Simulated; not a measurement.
**RuC+ (quartet): correlated methods under varied settings**

What do other methods and options give for RuC+ (quartet) at this geometry, and how long do they take?

The runs use an electronic-structure code, Gaussian basis; the settings change from run to run.

17 further runs of the same task are left out: 5 for a known fault of the program, 2 that didn't finish, 10 set aside as unsound or not needed.

## (1) The system

The geometry is a PBE0/def2-TZVP stationary point (not a proven minimum) of the parent state, kept for this charge and spin. No spin-orbit coupling is included. Elements past krypton take def2 core potentials.

2 atoms, charge 1, spin multiplicity 4.

Atoms are counted from 1 here; the program's logs count them from 0.

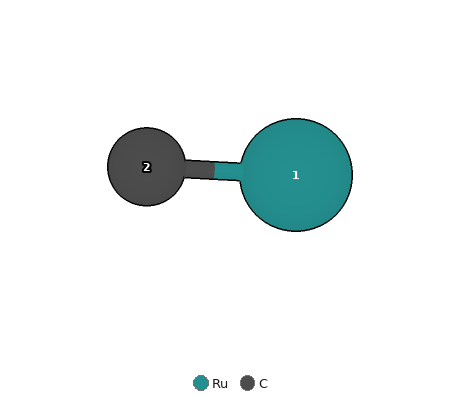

The structure; ruthenium teal, carbon dark grey; atoms are numbered from 1 in the order of the file.

## (2) NEVPT2(5,4)/def2-SVP

The input, in.yaml:

```yaml
crystal:
  periodic: [false, false, false]
  atoms:
    - {symbol: Ru, position_ang: [0.000000, 0.000000, 0.000000]}
    - {symbol: C, position_ang: [0.000000, 0.000000, 1.605400]}
basis:
  gaussian: {orbitals: def2-SVP}
total_charge: 1
magnetization: {spin_polarized: false, initial_magnetization: 3}
correlation: {method: sc_nevpt2, electrons: outside_noble_gas, active_space: {window: {electrons: 5, orbitals: 4}}}
```

Launch:

```
dft run in.yaml --threads 1 --pin off --events-out ev --progress --plain --max-ram 2393MiB
```

The program printed:

```text
Functional definition: HF
  name "HF"
  cite "Fock, Z. Phys. 61, 126 (1930) doi:10.1007/BF01340294"
  parent pbe
  exchange = exact_x
  correlation = 0
480 factors; integrals over basis functions are off by at most 9.9e-4 eV
mean field evaluation 1: about -3575.7572 eV, gradient 2.9e1 eV
mean field evaluation 2: about -3575.8798 eV, gradient 2.9e1 eV
mean field evaluation 4: about -3577.7806 eV, gradient 8.2e0 eV
mean field evaluation 8: about -3578.0090 eV, gradient 9.0e-1 eV
mean field evaluation 16: about -3573.5087 eV, gradient 3.2e1 eV
mean field evaluation 32: about -3576.2384 eV, gradient 5.4e-1 eV
mean field evaluation 64: about -3577.3015 eV, gradient 7.1e-1 eV
mean field evaluation 96: about -3576.5526 eV, gradient 3.3e0 eV
mean field evaluation 128: about -3572.7972 eV, gradient 3.6e1 eV
mean field evaluation 160: about -3576.1718 eV, gradient 2.6e-1 eV
mean field evaluation 192: about -3578.0437 eV, gradient 2.1e-1 eV
mean field -3578.04422132 eV, -131.4906998480 hartree, gradient 8.2e-6 eV, S^2 3.750000; 16 other end points of the search recorded, 0 dependent functions left out
reference -3578.04422132 eV, -131.4906998480 hartree; 12, 9 occupied and 33, 36 virtual orbitals, 480 factors
state -3578.04422132 eV, -131.4906998480 hartree
state -3578.04422132 eV, -131.4906998480 hartree; corrected -3587.05658093 eV, -131.8218979548 hartree
state -3576.25496645 eV, -131.4249459445 hartree
state -3576.25496645 eV, -131.4249459445 hartree; corrected -3583.95261001 eV, -131.7078291277 hartree
state -3578.04422132 eV, -131.4906998480 hartree; corrected -3587.05658093 eV, -131.8218979548 hartree
WARN: 1 active orbitals are nearly empty or full. The corrections depend on them more than the energy does, and are more stable in an active space without them
Total energy: -3587.05658093 eV, -131.8218979548 hartree
```

Run time: 4.2 s. Hardware: 1 thread of Arm Neoverse V1, shared host.

From the report: 3 determinants; active occupations 2.00, 1.00, 1.00, 1.00. The report marks this result as in doubt.

## (3) CASSCF(3,4)/def2-SVP

in.yaml, as its differences from that of step 2:

```diff
@@ -9,2 +9,4 @@
 magnetization: {spin_polarized: false, initial_magnetization: 3}
-correlation: {method: sc_nevpt2, electrons: outside_noble_gas, active_space: {window: {electrons: 5, orbitals: 4}}}
+correlation: {active_space: {window: {electrons: 3, orbitals: 4}}}
+accuracy: high
+output: {forces: true}
```

Launched as before.

The program printed:

```text
Functional definition: HF
  name "HF"
  cite "Fock, Z. Phys. 61, 126 (1930) doi:10.1007/BF01340294"
  parent pbe
  exchange = exact_x
  correlation = 0
895 factors; integrals over basis functions are off by at most 3.4e-9 eV
mean field evaluation 1: about -3575.7522 eV, gradient 2.9e1 eV
mean field evaluation 2: about -3575.8823 eV, gradient 2.9e1 eV
mean field evaluation 4: about -3577.7804 eV, gradient 8.2e0 eV
mean field evaluation 8: about -3578.0089 eV, gradient 9.0e-1 eV
mean field evaluation 16: about -3578.0443 eV, gradient 2.9e-8 eV
mean field evaluation 32: about -3577.2899 eV, gradient 1.1e1 eV
mean field evaluation 64: about -3576.6920 eV, gradient 2.9e-6 eV
mean field evaluation 96: about -3578.0196 eV, gradient 8.1e-1 eV
mean field evaluation 128: about -3573.6195 eV, gradient 6.3e0 eV
mean field evaluation 160: about -3575.8225 eV, gradient 2.5e0 eV
mean field evaluation 192: about -3576.1887 eV, gradient 9.0e-8 eV
mean field evaluation 224: about -3577.1077 eV, gradient 7.2e-1 eV
mean field -3578.04425428 eV, -131.4907010591 hartree, gradient 9.0e-8 eV, S^2 3.750000; 16 other end points of the search recorded, 0 dependent functions left out
reference -3578.04425428 eV, -131.4907010591 hartree; 12, 9 occupied and 33, 36 virtual orbitals, 895 factors
state -3578.04425428 eV, -131.4907010591 hartree
the calculation of the forces begins
Total energy: -3578.04425428 eV, -131.4907010591 hartree
Atom 0 at     0.000000     0.000000     0.000000 Å, force     0.000000    -0.000000    -2.464123 eV/Å
Atom 1 at     0.000000     0.000000     1.605400 Å, force    -0.000000     0.000000     2.464123 eV/Å
Dipole moment:    -0.000000     0.000000    -0.404668 e Å
```

Wall time 8 s (1 thread of Arm Neoverse V1, shared host).

From the report: 4 determinants; active occupations 1.00, 1.00, 1.00, 0.00. With so small a space the active step adds no correlation: the energy is the mean field's.

## (4) HF/def2-SVP

The input, in.yaml:

```yaml
crystal:
  periodic: [false, false, false]
  atoms:
    - {symbol: Ru, position_ang: [0.000000, 0.000000, 0.000000]}
    - {symbol: C, position_ang: [0.000000, 0.000000, 1.605400]}
basis:
  gaussian: {orbitals: def2-SVP, fitting: {mean_field: def2-universal-jkfit}}
total_charge: 1
magnetization: {spin_polarized: false, initial_magnetization: 3}
hamiltonian: {xc: hf}
accuracy: high
scf: {lower_state_search: full}
output: {orbitals: {seedname: orbitals}}
```

Launched as before.

The program printed:

```text
Functional definition: HF
  name "HF"
  cite "Fock, Z. Phys. 61, 126 (1930) doi:10.1007/BF01340294"
  parent pbe
  exchange = exact_x
  correlation = 0
330 factors; integrals over basis functions are off by at most 9.5e-2 eV
mean field evaluation 1: about -3575.8618 eV, gradient 2.9e1 eV
mean field evaluation 2: about -3575.3522 eV, gradient 3.4e1 eV
mean field evaluation 4: about -3577.9666 eV, gradient 2.0e0 eV
mean field evaluation 8: about -3578.0440 eV, gradient 1.1e-3 eV
mean field evaluation 16: about -3576.4999 eV, gradient 4.6e0 eV
mean field evaluation 32: about -3577.1608 eV, gradient 3.0e0 eV
mean field evaluation 64: about -3577.2524 eV, gradient 6.3e-3 eV
mean field evaluation 96: about -3570.9403 eV, gradient 4.0e1 eV
mean field evaluation 128: about -3572.7222 eV, gradient 9.4e0 eV
mean field evaluation 160: about -3533.4313 eV, gradient 1.2e2 eV
mean field evaluation 192: about -3547.8847 eV, gradient 1.9e2 eV
mean field evaluation 224: about -3575.9619 eV, gradient 6.8e-8 eV
mean field evaluation 256: about -3556.2276 eV, gradient 7.7e1 eV
mean field -3578.04398744 eV, -131.4906912531 hartree, gradient 1.2e-8 eV, S^2 3.750000; 14 other end points of the search recorded, 0 dependent functions left out
reference -3578.04398744 eV, -131.4906912531 hartree; 12, 9 occupied and 33, 36 virtual orbitals, 330 factors
Total energy: -3578.04398744 eV, -131.4906912531 hartree
```

Wall time 2.1 s (1 thread of Arm Neoverse V1, shared host).

## (5) CASSCF(3,4)/def2-SVP

The input, in.yaml:

```yaml
crystal:
  periodic: [false, false, false]
  atoms:
    - {symbol: Ru, position_ang: [0.000000, 0.000000, 0.000000]}
    - {symbol: C, position_ang: [0.000000, 0.000000, 1.605400]}
basis:
  gaussian: {orbitals: def2-SVP}
total_charge: 1
magnetization: {spin_polarized: false, initial_magnetization: 3}
correlation: {active_space: {window: {electrons: 3, orbitals: 4}, states: [{multiplicity: 4, weights: [1, 1, 1, 1]}], root: 2}}
output: {forces: true}
```

Same command.

The program printed:

```text
Functional definition: HF
  name "HF"
  cite "Fock, Z. Phys. 61, 126 (1930) doi:10.1007/BF01340294"
  parent pbe
  exchange = exact_x
  correlation = 0
812 factors; integrals over basis functions are off by at most 1.2e-7 eV
mean field evaluation 1: about -3575.7571 eV, gradient 2.9e1 eV
mean field evaluation 2: about -3575.8798 eV, gradient 2.9e1 eV
mean field evaluation 4: about -3577.7805 eV, gradient 8.2e0 eV
mean field evaluation 8: about -3578.0090 eV, gradient 9.0e-1 eV
mean field evaluation 16: about -3573.5087 eV, gradient 3.2e1 eV
mean field evaluation 32: about -3576.2384 eV, gradient 5.4e-1 eV
mean field evaluation 64: about -3577.3015 eV, gradient 7.1e-1 eV
mean field evaluation 96: about -3576.5524 eV, gradient 3.3e0 eV
mean field evaluation 128: about -3572.7972 eV, gradient 3.6e1 eV
mean field evaluation 160: about -3576.1718 eV, gradient 2.6e-1 eV
mean field evaluation 192: about -3578.0437 eV, gradient 2.1e-1 eV
mean field -3578.04425424 eV, -131.4907010579 hartree, gradient 7.7e-6 eV, S^2 3.750000; 16 other end points of the search recorded, 0 dependent functions left out
reference -3578.04425424 eV, -131.4907010579 hartree; 12, 9 occupied and 33, 36 virtual orbitals, 812 factors
state -3577.26843124 eV, -131.4621900885 hartree
state -3576.94456358 eV, -131.4502881714 hartree
state -3572.60008376 eV, -131.2906314829 hartree
state -3572.59794858 eV, -131.2905530164 hartree
the calculation of the forces begins
Total energy: -3572.60008376 eV, -131.2906314829 hartree
Atom 0 at     0.000000     0.000000     0.000000 Å, force     0.000001     0.000001    -7.786398 eV/Å
Atom 1 at     0.000000     0.000000     1.605400 Å, force    -0.000001    -0.000001     7.786398 eV/Å
Dipole moment:     0.000000    -0.000001    -0.443857 e Å
```

Run time: 4.2 s. Hardware: 1 thread of Arm Neoverse V1, shared host.

From the report: 4 determinants; active occupations (of the averaged states) 0.75, 0.75, 0.75, 0.75.

[end of part 1 of 2]
